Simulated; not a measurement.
**Charge state −1 of Ba_Ca-F_O in CaO (Fm-3m)**

Aim: the structure, spin and electronic states of Ba_Ca-F_O in CaO (Fm-3m) with charge −1. The model is a cell of 54 host atoms with 1 Ca and 1 O taken out and 1 Ba and 1 F put in.

Method: plane-wave PAW DFT, r2SCAN; relaxation and single points of a defect supercell at fixed charge in a uniform background.

## (1) The structure

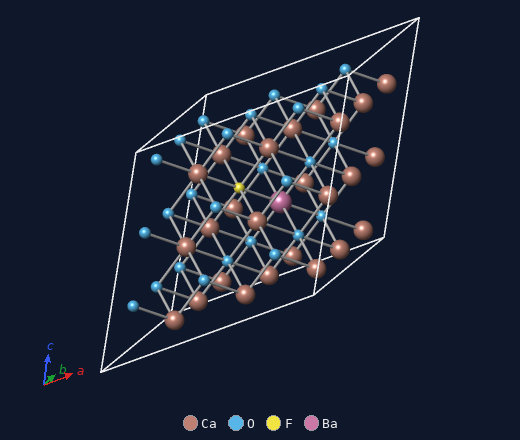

The starting structure, seen slightly off an axis (calcium pink, oxygen blue, fluorine yellow, barium pink).

The cell holds 54 atoms: 26 Ca, 26 O, 1 F and 1 Ba. Cell: a = 10.173 Å, b = 10.173 Å, c = 10.173 Å, α = 60.0°, β = 60.0°, γ = 60.0°. It derives from CaO (space group Fm-3m). Nearest the centre at fractional (0.583, 0.583, 0.417): Ba51 at 1.20 Å, F28 at 1.20 Å, O44 at 2.68 Å, O32 at 2.68 Å, O34 at 2.68 Å, O46 at 2.68 Å, Ca35 at 2.68 Å, Ca47 at 2.68 Å. The cell carries charge −1.

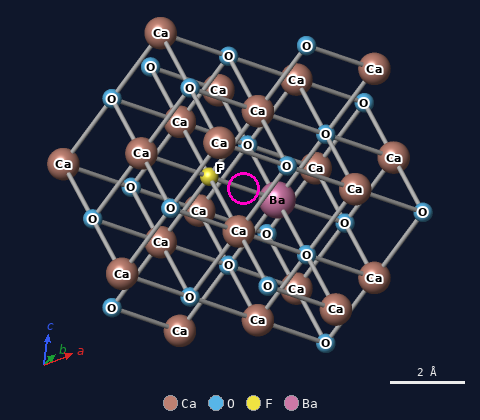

The atoms within 5 Å of the centre. A ring marks the centre wherever it is empty.

As a file:

```xyz
54
Lattice="0.0000 7.1931 7.1931 7.1931 0.0000 7.1931 7.1931 7.1931 0.0000" Properties=species:S:1:pos:R:3 pbc="T T T"
Ca    0.0000    0.0000    0.0000
O     2.3977    2.3977    2.3977
Ca    2.3977    2.3977    0.0000
O     4.7954    4.7954    2.3977
Ca    4.7954    4.7954    0.0000
O     7.1931    7.1931    2.3977
Ca    2.3977    0.0000    2.3977
O     4.7954    2.3977    4.7954
Ca    4.7954    2.3977    2.3977
O     7.1931    4.7954    4.7954
Ca    7.1931    4.7954    2.3977
O     9.5908    7.1931    4.7954
Ca    4.7954    0.0000    4.7954
O     7.1931    2.3977    7.1931
Ca    7.1931    2.3977    4.7954
O     9.5908    4.7954    7.1931
Ca    9.5908    4.7954    4.7954
O    11.9885    7.1931    7.1931
Ca    0.0000    2.3977    2.3977
O     2.3977    4.7954    4.7954
Ca    2.3977    4.7954    2.3977
O     4.7954    7.1931    4.7954
Ca    4.7954    7.1931    2.3977
O     7.1931    9.5908    4.7954
Ca    2.3977    2.3977    4.7954
O     4.7954    4.7954    7.1931
Ca    4.7954    4.7954    4.7954
F     7.1931    7.1931    7.1931
Ca    7.1931    7.1931    4.7954
O     9.5908    9.5908    7.1931
Ca    4.7954    2.3977    7.1931
O     7.1931    4.7954    9.5908
Ca    7.1931    4.7954    7.1931
O     9.5908    7.1931    9.5908
Ca    9.5908    7.1931    7.1931
O    11.9885    9.5908    9.5908
Ca    0.0000    4.7954    4.7954
O     2.3977    7.1931    7.1931
Ca    2.3977    7.1931    4.7954
O     4.7954    9.5908    7.1931
Ca    4.7954    9.5908    4.7954
O     7.1931   11.9885    7.1931
Ca    2.3977    4.7954    7.1931
O     4.7954    7.1931    9.5908
Ca    4.7954    7.1931    7.1931
O     7.1931    9.5908    9.5908
Ca    7.1931    9.5908    7.1931
O     9.5908   11.9885    9.5908
Ca    4.7954    4.7954    9.5908
O     7.1931    7.1931   11.9885
Ba    7.1931    7.1931    9.5908
O     9.5908    9.5908   11.9885
Ca    9.5908    9.5908    9.5908
O    11.9885   11.9885   11.9885
```

The host's dielectric constants go in as inputs: 3.85 for the electrons alone, 16.67 with the ions, computed on the host (DFPT, PBEsol, on the r2SCAN cell), and a cell off the functional's own equilibrium shifts the ionic part.

The cell's shortest repeat is 10.2 Å.

## (2) Relaxation, r2SCAN

Random displacements of about 0.05 Å break the site symmetry at the start, so that the relaxation can reach a distorted minimum if there is one. Forces are taken at one point at (¼, ¼, ¼). The cell holds 1 electron more than the neutral one, with a uniform background that keeps it neutral on the whole.

The input, qm1.relax/input.yaml:

```yaml
crystal:
  lattice:
    - [0.0, 2.39769239, 2.39769239]
    - [2.39769239, 0.0, 2.39769239]
    - [2.39769239, 2.39769239, 0.0]
  atoms:
    - { symbol: Ca, position: [0.0, 0.0, 0.0] }
    - { symbol: O, position: [0.5, 0.5, 0.5] }
  supercell: [3, 3, 3]
  defects:
    - { substitution: { at: 50, symbol: Ba } }
    - { substitution: { at: 27, symbol: F } }
total_charge: -1
basis:
  ecutwfc: 500
  xc_grid: 2
hamiltonian:
  xc: r2scan
  pseudopotentials: { kind: paw, paw: { folder: soft_1 } }
kpoints:
  mp_grid: { grid: [1, 1, 1], shift: [0.25, 0.25, 0.25] }
scf:
  occupations: { method: fixed }
  max_iter: 80
output:
  forces: true
  charged_corrections:
    epsilon: 3.85
    static_epsilon: 16.67
    defect_position: [0.583333, 0.583333, 0.416667]
relax:
  f_tol: 0.02
  max_steps: 80
  random_displacement: { amplitude: 0.05, seed: 2159 }
checkpoint:
  write: "../qm1.relax.run"
  compress: false
  write_wavefunctions: true
  write_every: 100000
```

Launch:

```console
$ dft run input.yaml --threads 4 --pin off --max-ram 15073MiB --backend cpu --events-out ev --progress --plain --runs-dir out
```

Numbers of over 12 decimals in the logs are rounded to 6 here.

The log of the run:

```text
[... repeated set-up lines and file paths are left out, and long positions are rounded to six places ...]
Engine: dft, aarch64-unknown-linux-gnu
Pseudopotentials: kind: paw
Pseudopotential: Ca, paw, valence charge 10, recommended cutoff 500 eV (meta_gga), soft_1/Ca.paw
Pseudopotential: O, paw, valence charge 6, recommended cutoff 500 eV (meta_gga), soft_1/O.paw
Pseudopotential: F, paw, valence charge 7, recommended cutoff 500 eV (meta_gga), soft_1/F.paw
Pseudopotential: Ba, paw, valence charge 10, recommended cutoff 500 eV (meta_gga), soft_1/Ba.paw
Functional definition: r2SCAN
  parameter k0 = 0.174
  parameter k1 = 0.065
  parameter a1 = 4.9479
  exchange = r2scan_x(k0 = k0, k1 = k1, a1 = a1)
  correlation = r2scan_c
Crystal: 54 atoms, lattice volume = 744.345 Å³
Basis set: ecut = 500 eV, 18883 PW (Γ), exchange–correlation on 150×150×150 points (8 copies of the dense FFT grid, shifted against one another)
Bands: 271, of which v1, the nominal top of the filled ones, is band 217 counted from 1 (216 counted from 0)
Symmetry: 1 space group operations
k-points: 1
Non-local potential: Ca, projectors of the file, l = 0: 3, l = 1: 2, l = 2: 2
Non-local potential: O, projectors of the file, l = 0: 2, l = 1: 2, l = 2: 1
Non-local potential: F, projectors of the file, l = 0: 2, l = 1: 2, l = 2: 1
Non-local potential: Ba, projectors of the file, l = 0: 3, l = 1: 2, l = 2: 2, l = 3: 2
PAW form: soft (Blöchl's): semilocal exchange-correlation on the pseudo side does not see the compensation charge
PAW frozen core: Ca, regenerated for the run's functional (the file was generated under x = pbe(κ = 0.804, μ = 0.219515), c = pbe(β = 0.066725))
PAW frozen core: O, regenerated for the run's functional (the file was generated under x = pbe(κ = 0.804, μ = 0.219515), c = pbe(β = 0.066725))
PAW frozen core: F, regenerated for the run's functional (the file was generated under x = pbe(κ = 0.804, μ = 0.219515), c = pbe(β = 0.066725))
PAW frozen core: Ba, regenerated for the run's functional (the file was generated under x = pbe(κ = 0.804, μ = 0.219515), c = pbe(β = 0.066725))
PAW one-centre angular grid: Ca, 302 points (default); XC on 160 Gauss nodes
PAW one-centre angular grid: O, 302 points (default); XC on 160 Gauss nodes
PAW one-centre angular grid: F, 302 points (default); XC on 160 Gauss nodes
PAW one-centre angular grid: Ba, 302 points (default); XC on 160 Gauss nodes
Initial density: superposition of atomic densities (chi_scale 0.1, normalization cell, long waves kept (reshape's long-wave potential 0.15 eV rms))
Initial wavefunctions: pseudopotential atomic-orbital guess
Functional: x = r2scan, c = r2scan; τ floored in thin density (d = 2e-4 eV/Å³)
SCF iter   1: F=—  HF=-69021.841013 eV  |F-HF|=—  |Δ(HF+E_count)|=         —  Δρ=1.22e-1  dr2=1.14e2  dr2_τ=2.59e0  ethr=3.10e-3  ⟨swp⟩=8.0  Hψ=1145  notcnv=0  defer=54
preconditioner: auto → Resta (q_TF=auto, 2.494 Å⁻¹)  ε∞=3.1  [insulator: Δε(μ)=0.012 eV  Ē_g=18.119 eV  n_scr=180 (ndim 8)  ℏωp=26.5 eV  f_vac=0.000  ε∞_Penn≈3.1]
SCF iter   2: F=—  HF=-69007.763260 eV  |F-HF|=—  |Δ(HF+E_count)|=    1.41e1  Δρ=5.82e-2  dr2=1.82e1  dr2_τ=3.03e0  ethr=3.10e-3  ⟨swp⟩=5.0  Hψ=1192  notcnv=0  defer=51
SCF iter   3: F=—  HF=-69005.386258 eV  |F-HF|=—  |Δ(HF+E_count)|=    2.38e0  Δρ=2.25e-2  dr2=3.62e0  dr2_τ=1.94e-1  ethr=3.10e-3  ⟨swp⟩=3.0  Hψ=487  notcnv=0  defer=52
SCF iter   4: F=—  HF=-69006.441390 eV  |F-HF|=—  |Δ(HF+E_count)|=    1.06e0  Δρ=9.27e-3  dr2=5.77e-1  dr2_τ=4.43e-2  ethr=8.34e-4  ⟨swp⟩=3.0  Hψ=491  notcnv=0  defer=53
SCF iter   5: F=—  HF=-69006.383495 eV  |F-HF|=—  |Δ(HF+E_count)|=   5.79e-2  Δρ=5.30e-3  dr2=1.51e-1  dr2_τ=1.99e-2  ethr=1.33e-4  ⟨swp⟩=2.0  Hψ=488  notcnv=0  defer=52
SCF iter   6: F=—  HF=-69006.355796 eV  |F-HF|=—  |Δ(HF+E_count)|=   2.77e-2  Δρ=7.58e-4  dr2=5.19e-3  dr2_τ=3.27e-4  ethr=3.49e-5  ⟨swp⟩=3.0  Hψ=419  notcnv=0  defer=52
SCF iter   7: F=—  HF=-69006.358375 eV  |F-HF|=—  |Δ(HF+E_count)|=   2.58e-3  Δρ=2.63e-4  dr2=7.01e-4  dr2_τ=5.35e-5  ethr=1.20e-6  ⟨swp⟩=3.0  Hψ=491  notcnv=0  defer=52
SCF iter   8: F=—  HF=-69006.358364 eV  |F-HF|=—  |Δ(HF+E_count)|=   1.11e-5  Δρ=1.08e-4  dr2=1.24e-4  dr2_τ=8.99e-6  ethr=1.62e-7  ⟨swp⟩=3.0  Hψ=416  notcnv=0  defer=52
SCF iter   9: F=-69006.358356 eV  HF=-69006.358357 eV  |F-HF|=1.45e-6  |Δ(HF+E_count)|=   6.26e-6  Δρ=2.91e-5  dr2=6.73e-6  dr2_τ=7.19e-7  ethr=2.30e-9  ⟨swp⟩=5.0  Hψ=911  notcnv=0
SCF 1 converged in 9 iterations: F = -69006.358356 eV  dr2 = 6.73e-6
  greatest PAW one-centre occupation: 0.995 electrons in one spin orbital (limit 2), on the Ca atom at site 40 (counted from 0), in its partial waves of l = 0
relax step   1: F+E_penalty+E_count = -69006.35835598 eV  Δ(F+E_penalty+E_count) = +0.000e0 eV  max|allowed force component| = 2.820e0 eV/Å  Δτ_max = 0.0000 Å  (9 SCF iters, dr2 threshold 1.00e-5 eV, accepted)
[... the SCF cycles and remarks between the steps are left out from here to the last step ...]
relax step   2: F+E_penalty+E_count = -69008.36057121 eV  Δ(F+E_penalty+E_count) = -2.002e0 eV  max|allowed force component| = 4.045e-1 eV/Å  Δτ_max = 0.1949 Å  (6 SCF iters, dr2 threshold 1.00e-4 eV, accepted)
relax step   3: F+E_penalty+E_count = -69008.55040316 eV  Δ(F+E_penalty+E_count) = -1.898e-1 eV  max|allowed force component| = 1.357e-1 eV/Å  Δτ_max = 0.0643 Å  (6 SCF iters, dr2 threshold 1.02e-5 eV, accepted)
relax step   4: F+E_penalty+E_count = -69008.51690753 eV  Δ(F+E_penalty+E_count) = +3.350e-2 eV  max|allowed force component| = 3.135e-1 eV/Å  Δτ_max = 0.0534 Å  (7 SCF iters, dr2 threshold 1.15e-6 eV, rejected (line search))
SCF iter   1: F=—  HF=-69008.531393 eV  |F-HF|=—  |Δ(HF+E_count)|=         —  Δρ=2.90e-3  dr2=6.83e-2  dr2_τ=3.48e-1  ethr=1.47e-4  ⟨swp⟩=5.0  Hψ=575  notcnv=0  defer=52
SCF iter   2: F=—  HF=-69008.562013 eV  |F-HF|=—  |Δ(HF+E_count)|=   3.06e-2  Δρ=1.20e-3  dr2=9.88e-3  dr2_τ=9.88e-4  ethr=1.57e-5  ⟨swp⟩=2.0  Hψ=509  notcnv=0  defer=52
SCF iter   3: F=—  HF=-69008.559935 eV  |F-HF|=—  |Δ(HF+E_count)|=   2.08e-3  Δρ=4.45e-4  dr2=1.14e-3  dr2_τ=1.95e-4  ethr=2.28e-6  ⟨swp⟩=2.0  Hψ=419  notcnv=0  defer=52
SCF iter   4: F=—  HF=-69008.559854 eV  |F-HF|=—  |Δ(HF+E_count)|=   8.16e-5  Δρ=1.52e-4  dr2=1.09e-4  dr2_τ=1.83e-5  ethr=2.63e-7  ⟨swp⟩=2.0  Hψ=416  notcnv=0  defer=48
SCF iter   5: F=—  HF=-69008.559869 eV  |F-HF|=—  |Δ(HF+E_count)|=   1.54e-5  Δρ=3.45e-5  dr2=8.65e-6  dr2_τ=1.04e-6  ethr=2.52e-8  ⟨swp⟩=2.0  Hψ=443  notcnv=0  defer=45
SCF iter   6: F=—  HF=-69008.561343 eV  |F-HF|=—  |Δ(HF+E_count)|=   1.47e-3  Δρ=1.48e-5  dr2=1.15e-6  dr2_τ=1.14e-7  ethr=1.99e-9  ⟨swp⟩=2.0  Hψ=417  notcnv=0  defer=45
SCF iter   7: F=—  HF=-69008.561343 eV  |F-HF|=—  |Δ(HF+E_count)|=   2.74e-7  Δρ=7.42e-6  dr2=2.57e-7  dr2_τ=2.97e-8  ethr=2.65e-10  ⟨swp⟩=2.0  Hψ=417  notcnv=0  defer=45
SCF iter   8: F=-69008.561343 eV  HF=-69008.561343 eV  |F-HF|=2.62e-10  |Δ(HF+E_count)|=   1.44e-8  Δρ=1.85e-6  dr2=1.50e-8  dr2_τ=2.30e-9  ethr=2.30e-11  ⟨swp⟩=4.0  Hψ=790  notcnv=0
SCF 5 converged in 8 iterations: F = -69008.561343 eV  dr2 = 1.50e-8
relax step   5: F+E_penalty+E_count = -69008.56134333 eV  Δ(F+E_penalty+E_count) = -1.094e-2 eV  max|allowed force component| = 1.368e-2 eV/Å  Δτ_max = 0.0153 Å  (8 SCF iters, accepted)
NSCF: frozen V_eff on 1 k-points
the band table was solved once a step of the walk had ended and its energy, with any forces and stress, was formed, with the checks that follow a solve (1232 applications of the Hamiltonian). They found nothing against the state; [...]
iter 1 solved again at ethr=3.46e-12 eV; its pass at ethr=3.10e-3 eV (dr2=1.50e-8 eV) is discarded
SCF iter   1: F=—  HF=-69008.561343 eV  |F-HF|=—  |Δ(HF+E_count)|=         —  Δρ=1.85e-6  dr2=1.50e-8  dr2_τ=2.30e-9  ethr=3.46e-12  ⟨swp⟩=3.0  Hψ=973  notcnv=0
SCF iter   2: F=-69008.561343 eV  HF=-69008.561343 eV  |F-HF|=1.86e-9  |Δ(HF+E_count)|=   2.21e-9  Δρ=8.78e-7  dr2=3.66e-9  dr2_τ=4.99e-10  ethr=3.46e-12  ⟨swp⟩=3.0  Hψ=573  notcnv=0
SCF 6 converged in 2 iterations: F = -69008.561343 eV  dr2 = 3.66e-9
NSCF: frozen V_eff on 1 k-points
the band table was solved once a step of the walk had ended and its energy, with any forces and stress, was formed, with the checks that follow a solve (883 applications of the Hamiltonian). They found nothing against the state; [...]
SCF converged after 2 iterations
Free energy (F): -69008.561343 eV
Harris-Foulkes:  -69008.561343 eV  (|F-HF|=1.86e-9)
Internal energy: -69008.561343 eV  (E = F + TS)
E sigma→0 (E₀):  -69008.561343 eV
Fermi energy:    12.112779 eV
--- Per-component energies (eV) ---
  E_band       = -2856.070268
  E_kinetic    = 11496.883954
  E_local      = -23808.700644  (includes V_loc(G=0)·N_el)
  E_nonlocal   = 3858.182654
  E_hartree    = 7955.838342
  E_xc         = -5480.124046
  E_vxc        = -7683.661486  (∫ρ·V_xc dr)
  E_paw        = -32367.131368  (= ΣΔE_a)
  E_vpaw       = -3100.992384  (= ΣTr[D̂ρ^β])
  E_aug_tail   = 0.007249  (compensation charges beyond the density's cutoff)
  E_vtau       = 470.533637  (kinetic-family band-sum trace: ∫τ·v_τ [+ j·A + Jᵃ·Aᵃ] dr)
  E_ewald      = -30656.988738
  E_core_change = -6.528746  (= ΣΔE_core)
  E_smearing   = -0.000000  (= −TS)
  E_closure    = -0.000000  (closes the sum)
  E_deformation_potential = -19.668102  (in the stress; not in F)
  Σ components = -69008.561343   (vs F -69008.561343, Δ=0.00e0)
--- Forces (eV/Å), atoms counted from 1 ---
  atom   1  Ca     0.00224106    -0.00063150    -0.00410078
  atom   2  O     -0.00070635    -0.00054872     0.00306911
  [... 25 atoms left out ...]
  atom  28  F      0.00374272     0.00912448    -0.00397203
  [... 3 atoms left out ...]
  atom  32  O      0.00327597    -0.00118475     0.00517931
  atom  33  Ca     0.00217395    -0.00387915     0.00320851
  atom  34  O     -0.00606645    -0.00850608    -0.00157941
  atom  35  Ca     0.00440324    -0.00328696    -0.00053508
  [... 8 atoms left out ...]
  atom  44  O      0.00333154     0.00901486     0.00638306
  atom  45  Ca     0.00043238    -0.00375230     0.00317035
  atom  46  O     -0.00294885     0.00095204     0.00126400
  atom  47  Ca    -0.00373176    -0.00221800    -0.00233684
  [... 3 atoms left out ...]
  atom  51  Ba     0.00066930    -0.00842767     0.01454863
  [... 3 atoms left out ...]
  max |Σ_I F_I| component: 4.70e-2 eV/Å
--- Charged-cell corrections in eV (Makov–Payne, q = -1.000 e, ε = 16.670) ---
  F (periodic)     = -69008.561343  (uncorrected; the corrections below are reported, never added to it)
  E_corr1          = +0.137647  (monopole, q²α_M/2εL)
  F Makov-Payne    = -69008.423696  (F + E_corr1; no measured alignment; for a localised charge, not one spread in a band: unchecked)
  no potential alignment in this run, which stands beside a crystal: run the host's input off dft write-host-input, and read the two finished runs by dft place-levels (neither reads a slab, a wire or a sheet, whose cell leaves a vacuum)
--- Band table (eV) ---
  k-point 0: bands = ["-31.4167", "-31.3989", "-31.3906", "-31.3738", [... 263 left out ...] "16.1198", "16.1249", "16.1418", "16.1580"]
--- Relaxed structure (5 steps of the walk, 4 accepted, 0 SCFs on fresh bases) ---
  F+E_penalty+E_count = -69008.56134333 eV   max|allowed force component| = 1.368e-2 eV/Å
  atoms:
    - { symbol: Ca, position: [0.001193, 0.001445, -0.001236] }
    - { symbol: O, position: [0.166455, 0.166706, 0.167726] }
    [... 25 atoms left out ...]
    - { symbol: F, position: [0.483336, 0.483902, 0.519007] }
    [... 3 atoms left out ...]
    - { symbol: O, position: [0.486938, 0.847222, 0.155980] }
    - { symbol: Ca, position: [0.328736, 0.672608, 0.325311] }
    - { symbol: O, position: [0.485526, 0.845520, 0.512362] }
    - { symbol: Ca, position: [0.325491, 0.673401, 0.675396] }
    [... 8 atoms left out ...]
    - { symbol: O, position: [0.847001, 0.487177, 0.155794] }
    - { symbol: Ca, position: [0.672418, 0.328882, 0.325329] }
    - { symbol: O, position: [0.845272, 0.485692, 0.512317] }
    - { symbol: Ca, position: [0.673221, 0.325676, 0.675499] }
    [... 3 atoms left out ...]
    - { symbol: Ba, position: [0.667002, 0.667031, 0.333573] }
    [... 3 atoms left out ...]
```

The job ended after 90 s (4 threads of Arm Neoverse V2, shared host; peak memory 2 GiB; 5.8 min of CPU time).

Relaxation path:

```csv
step,energy less that of the first step (eV),largest force component (eV/Å)
1,0.0000,2.8196
2,-2.0022,0.4045
3,-2.1920,0.1357
4,-2.1586,0.3135
5,-2.2030,0.0137
```

Relaxation step 4 was tried and not accepted.

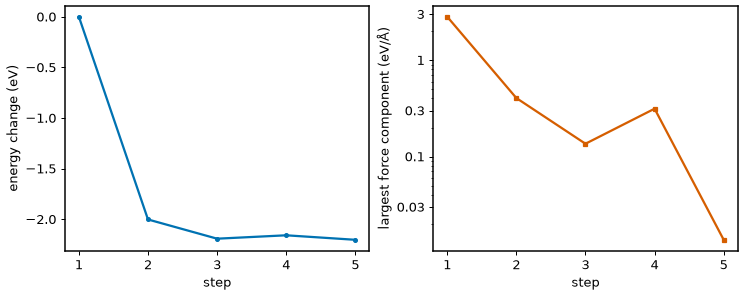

Energy and largest force along the relaxation.

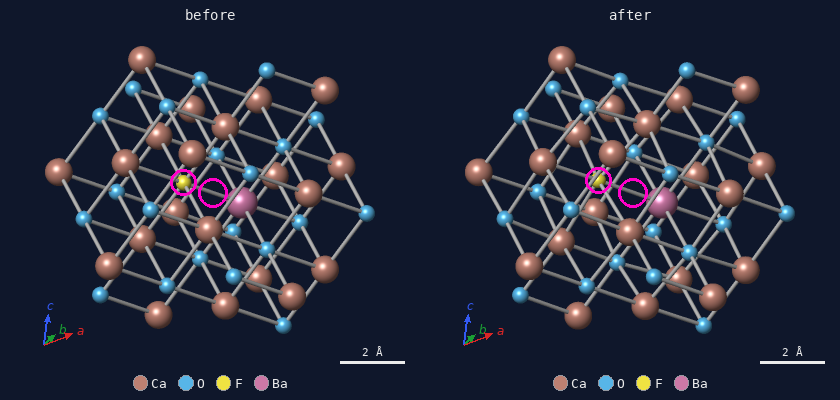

Before and after: the atoms that start within 5 Å of the centre. F28, which moves most, is ringed if it is among them. A ring with no atom in it marks the empty centre.

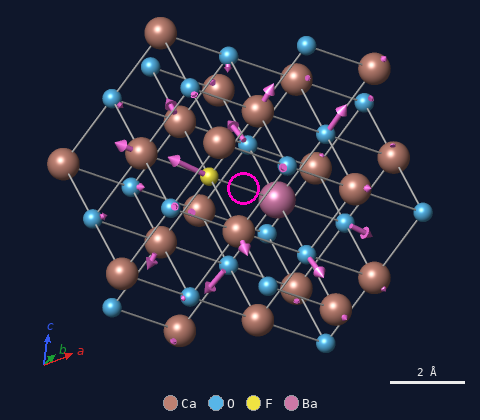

Displacements in the relaxation from the typed sites near the centre, exaggerated, the mean shift taken out; the longest in the cell stands for 0.24 Å. A ring marks the centre wherever it is empty.

The atoms that moved most (Å, from the sites as typed, ahead of the random displacement, the mean shift of all atoms taken out):

```csv
atom,dx,dy,dz,length
F28,0.018,0.016,-0.238,0.239
O34,0.174,-0.016,-0.019,0.175
O46,-0.017,0.173,-0.020,0.175
O44,-0.173,0.019,0.003,0.175
O32,0.020,-0.172,0.003,0.173
O50,-0.011,-0.012,0.147,0.148
Ca29,0.004,0.004,-0.112,0.112
Ca47,0.005,0.109,-0.011,0.110
```

The largest force component ends at 0.0137 eV/Å, within the tolerance of 0.02 eV/Å. The energy fell by 2.20 eV, counted from the randomly displaced start.

The atoms nearest to the centre after the run:

```csv
atom,distance (Å)
Ba51,1.204
F28,1.435
Ca45,2.757
Ca33,2.758
Ca47,2.784
Ca35,2.784
O46,2.831
O34,2.833
O44,2.837
O32,2.837
```

(Part 1 of 2 ends here.)

[Logs are printed without paths, hosts, clocks, repeated set-up lines and the standing remarks that a program may print on its own settings, such as how far it seeks lower states.]

[Hosts, paths, dates, database ids (printed as entryN), source tags and the programs' standing remarks are cut or masked in the printed files.]

[A defect's name tells the site on which it was built; relaxed atoms can leave that site.]

[For some hosts the program warned that the k-mesh of the response run may be too coarse for force constants and the static dielectric constant; such warnings are not shown here.]
